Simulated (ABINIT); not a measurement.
## Optical-spectrum calculation, with input and output: PtS₂ (part 1 of 2)

- system: PtS₂ (P-3m1, 3 atoms in the cell)
- method: Kohn-Sham DFT of a periodic cell, PBE, PseudoDojo NC SR PBE v0.5 standard, no spin polarisation (ABINIT 10.8.3)

The structure derives from an entry of the Crystallography Open Database.

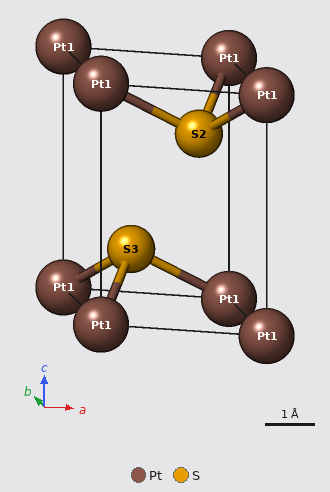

**Figure 1.** The input geometry (ball-and-stick view of the cell of the calculation, seen slightly off an axis; atoms are numbered from 1 in the order of the input). An atom can appear more than once, as a periodic image.

**Input file**
```
ndtset 3

pp_dirpath "./"
pseudos "Pt.upf, S.upf"

acell 6.6956776048 6.6956776048 9.5219519968
rprim
     1.0000000000     0.0000000000     0.0000000000
    -0.5000000000     0.8660254038     0.0000000000
     0.0000000000     0.0000000000     1.0000000000
ntypat 2
znucl 78 16
natom 3
typat 1 2 2
xred
            0.0            0.0            0.0
            2/3            1/3   0.7730000000
            1/3            2/3   0.2270000000

ecut 38.0

ngkpt 10 10 6
nshiftk 1
shiftk 0.0 0.0 0.5
istwfk *1

ixc 11

occopt 1

nstep 80
diemac 6.0

iomode 3
prteig 0
prtebands 0

nband1 15
tolvrs1 1.0e-12
prtden1 1
prtwf1 0
kptopt1 1

iscf2 -2
getden2 1
nband2 31
nbdbuf2 4
tolwfr2 1.0e-12
nstep2 120
prtden2 0
kptopt2 1

optdriver3 8
wfk_task3 "wfk_optics_fullbz"
getwfk3 2
nband3 27
kptopt3 1
prtevk3 1
inclvkb3 2
```

**File optic.abi**
```
&FILES
 ddkfile_1 = 'runo_DS3_1_EVK.nc',
 ddkfile_2 = 'runo_DS3_2_EVK.nc',
 ddkfile_3 = 'runo_DS3_3_EVK.nc',
 wfkfile = 'runo_DS3_WFK.nc'
/
&PARAMETERS
 broadening = 0.007350,
 domega = 0.002,
 maxomega = 0.8,
 scissor = 0.018375,
 tolerance = 0.002
/
&COMPUTATIONS
 num_lin_comp = 2,
 lin_comp = 11,33,
 num_nonlin_comp = 0
/
```

Hardware: 1 thread of Arm Neoverse V1, 24 GiB of memory available, shared host.

Launched with:
```bash
abinit run.abi > log 2>&1
optic optic.abi > optic.log 2>&1
```

**Log**
```
.Version 10.8.3 of ABINIT
 DATASET    1 : space group P-3 m 1 (#164); Bravais hP (primitive hexag.)
================================================================================
 Values of the parameters that define the memory need for DATASET  1.
     intxc =       0    ionmov =       0      iscf =       7    lmnmax =       8
     lnmax =       8     mgfft =      54  mpssoang =       4    mqgrid =    3001
     natom =       3  nloc_mem =       1    nspden =       1   nspinor =       1
    nsppol =       1      nsym =      12    n1xccc =    2501    ntypat =       2
    occopt =       1   xclevel =       2
       mpw =        4154          nfft =       86400          nkpt =          66
================================================================================
================================================================================

 DATASET    2 : space group P-3 m 1 (#164); Bravais hP (primitive hexag.)
================================================================================
 Values of the parameters that define the memory need for DATASET  2.
     intxc =       0    ionmov =       0      iscf =      -2    lmnmax =       8
     lnmax =       8     mgfft =      54  mpssoang =       4    mqgrid =    3001
     natom =       3  nloc_mem =       1    nspden =       1   nspinor =       1
    nsppol =       1      nsym =      12    n1xccc =    2501    ntypat =       2
    occopt =       1   xclevel =       2
       mpw =        4154          nfft =       86400          nkpt =          66
================================================================================
================================================================================

 DATASET    3 : space group P-3 m 1 (#164); Bravais hP (primitive hexag.)
================================================================================
 Values of the parameters that define the memory need for DATASET  3.
     intxc =       0    ionmov =       0      iscf =       7    lmnmax =       8
     lnmax =       8     mgfft =      54  mpssoang =       4    mqgrid =    3001
     natom =       3  nloc_mem =       1    nspden =       1   nspinor =       1
    nsppol =       1      nsym =      12    n1xccc =    2501    ntypat =       2
    occopt =       1   xclevel =       2
       mpw =        4154          nfft =       86400          nkpt =          66
================================================================================
================================================================================

--------------------------------------------------------------------------------
------------- Echo of variables that govern the present computation ------------
--------------------------------------------------------------------------------
 -outvars: echo values of preprocessed input variables --------
            acell      6.6956776048E+00  6.6956776048E+00  9.5219519968E+00 Bohr
              amu      1.95080000E+02  3.20660000E+01
           diemac      6.00000000E+00
             ecut      3.80000000E+01 Hartree
           getden1          0
           getden2          1
           getden3          0
           getwfk1          0
           getwfk2          0
           getwfk3          2
             iscf1          7
             iscf2         -2
             iscf3          7
              ixc          11
           jdtset        1    2    3
                       outvar_i_n : Printing only first  50 k-points.
         kptrlatt       10    0    0      0   10    0      0    0    6
          kptrlen      5.71317120E+01
            natom           3
            nband1         15
            nband2         31
            nband3         27
           nbdbuf1          0
           nbdbuf2          4
           nbdbuf3          0
           ndtset           3
            ngfft          40      40      54
             nkpt          66
            nstep1         80
            nstep2        120
            nstep3         80
             nsym          12
           ntypat           2
        optdriver1          0
        optdriver2          0
        optdriver3          8
           prtden1          1
           prtden2          0
           prtden3          1
        prtebands           0
           prteig           0
           prtevk1          0
           prtevk2          0
           prtevk3          1
            prtwf1          0
            prtwf2          1
            prtwf3          1
            rprim      1.0000000000E+00  0.0000000000E+00  0.0000000000E+00
                      -5.0000000000E-01  8.6602540380E-01  0.0000000000E+00
                       0.0000000000E+00  0.0000000000E+00  1.0000000000E+00
           shiftk      0.00000000E+00  0.00000000E+00  5.00000000E-01
          spgroup         164
           tolvrs1     1.00000000E-12
           tolvrs2     0.00000000E+00
           tolvrs3     0.00000000E+00
           tolwfr1     0.00000000E+00
           tolwfr2     1.00000000E-12
           tolwfr3     0.00000000E+00
            typat      1  2  2
         wfk_task1          0
         wfk_task2          0
         wfk_task3          7
                       outvars : Printing only first  50 k-points.
           xangst      0.0000000000E+00  0.0000000000E+00  0.0000000000E+00
                       1.7715999988E+00  1.0228337362E+00  3.8949923974E+00
                      -6.5562370303E-17  2.0456674724E+00  1.1438075992E+00
            xcart      0.0000000000E+00  0.0000000000E+00  0.0000000000E+00
                       3.3478388024E+00  1.9328756338E+00  7.3604688935E+00
                      -1.2389492404E-16  3.8657512676E+00  2.1614831033E+00
             xred      0.0000000000E+00  0.0000000000E+00  0.0000000000E+00
                       6.6666666667E-01  3.3333333333E-01  7.7300000000E-01
                       3.3333333333E-01  6.6666666667E-01  2.2700000000E-01
            znucl       78.00000   16.00000

================================================================================

 chkinp: Checking input parameters for consistency, jdtset=   1.

 chkinp: Checking input parameters for consistency, jdtset=   2.

 chkinp: Checking input parameters for consistency, jdtset=   3.

================================================================================
== DATASET  1 ==================================================================

--- !DatasetInfo
iteration_state: {dtset: 1, }
dimensions: {natom: 3, nkpt: 66, mband: 15, nsppol: 1, nspinor: 1, nspden: 1, mpw: 4154, }
cutoff_energies: {ecut:  38.0, pawecutdg:  -1.0, }
electrons: {nelect:   3.00000000E+01, charge:   0.00000000E+00, occopt:   1.00000000E+00, tsmear:   1.00000000E-02, }
meta: {optdriver: 0, ionmov: 0, optcell: 0, iscf: 7, paral_kgb: 0, }
...

 Exchange-correlation functional for the present dataset will be:
  GGA: Perdew-Burke-Ernzerhof functional - ixc=11
  J.P.Perdew, K.Burke, M.Ernzerhof, PRL 77, 3865 (1996)

 Real(R)+Recip(G) space primitive vectors, cartesian coordinates (Bohr,Bohr^-1):
 R(1)=  6.6956776  0.0000000  0.0000000  G(1)=  0.1493501  0.0862273  0.0000000
 R(2)= -3.3478388  5.7986269  0.0000000  G(2)=  0.0000000  0.1724546  0.0000000
 R(3)=  0.0000000  0.0000000  9.5219520  G(3)=  0.0000000  0.0000000  0.1050205
 Unit cell volume ucvol=  3.6969680E+02 bohr^3
 Angles (23,13,12)=  9.00000000E+01  9.00000000E+01  1.20000000E+02 degrees

 getcut: wavevector=  0.0000  0.0000  0.0000  ngfft=  40  40  54
         ecut(hartree)=     38.000   => boxcut(ratio)=   2.04367

--- Pseudopotential description ------------------------------------------------
- pspini: atom type   1  psp file is ./Pt.upf
  78.00000  18.00000  171031                  znucl, zion, pspdat
12 -101130 3 -1 1374                          pspcod,pspxc,lmax,lloc,mmax
     nproj     2     2     2     2

- pspini: atom type   2  psp file is ./S.upf
  16.00000   6.00000  220131                  znucl, zion, pspdat
12 -101130 2 -1 1148                          pspcod,pspxc,lmax,lloc,mmax
     nproj     2     2     2     0

   1.33870965E+03                                ecore*ucvol(ha*bohr**3)
--------------------------------------------------------------------------------

================================================================================

--- !BeginCycle
iteration_state: {dtset: 1, }
solver: {iscf: 7, nstep: 80, nline: 4, wfoptalg: 0, }
tolerances: {tolvrs: 1.00E-12, }
...

     iter   Etot(hartree)      deltaE(h)  residm     vres2
 ETOT  1  -151.67823421709    -1.517E+02 1.959E-01 4.043E+03
 ETOT  2  -150.90552001585     7.727E-01 7.503E-02 1.385E+04
 ETOT  3  -152.46227319033    -1.557E+00 9.783E-02 1.059E+03
 ETOT  4  -152.61134302286    -1.491E-01 6.049E-02 1.731E+02
 ETOT  5  -152.61670164888    -5.359E-03 5.745E-04 1.336E+02
 ETOT  6  -152.63269361035    -1.599E-02 4.976E-04 4.107E-01
 ETOT  7  -152.63284799707    -1.544E-04 6.849E-05 3.467E-02
 ETOT  8  -152.63286271133    -1.471E-05 3.772E-05 4.055E-02
 ETOT  9  -152.63286837348    -5.662E-06 5.166E-06 3.901E-03
 ETOT 10  -152.63286905298    -6.795E-07 3.732E-06 1.950E-03
 ETOT 11  -152.63286938726    -3.343E-07 4.051E-07 3.032E-05
 ETOT 12  -152.63286942881    -4.155E-08 3.459E-07 9.383E-07
 ETOT 13  -152.63286943779    -8.979E-09 3.328E-08 8.339E-07
 ETOT 14  -152.63286944024    -2.452E-09 3.183E-08 3.531E-07
 ETOT 15  -152.63286944097    -7.252E-10 2.881E-09 1.788E-08
 ETOT 16  -152.63286944117    -1.974E-10 3.008E-09 5.795E-09
 ETOT 17  -152.63286944123    -5.966E-11 2.516E-10 9.971E-10
 ETOT 18  -152.63286944124    -1.430E-11 2.726E-10 5.982E-10
 ETOT 19  -152.63286944124    -2.586E-12 2.189E-11 3.082E-12
 ETOT 20  -152.63286944124     4.093E-12 2.454E-11 8.067E-11
 ETOT 21  -152.63286944125    -1.151E-11 1.913E-12 1.272E-11
 ETOT 22  -152.63286944124     9.948E-12 2.183E-12 1.196E-11
 ETOT 23  -152.63286944124    -2.501E-12 1.671E-13 1.148E-12
 ETOT 24  -152.63286944125    -3.212E-12 1.978E-13 1.973E-12
 ETOT 25  -152.63286944124     5.059E-12 1.460E-14 3.936E-13

 At SCF step   25       vres2   =  3.94E-13 < tolvrs=  1.00E-12 =>converged.

 Cartesian components of stress tensor (hartree/bohr^3)
  sigma(1 1)= -3.99430794E-04  sigma(3 2)=  0.00000000E+00
  sigma(2 2)= -3.99430794E-04  sigma(3 1)=  0.00000000E+00
  sigma(3 3)= -3.42917373E-04  sigma(2 1)=  0.00000000E+00
```
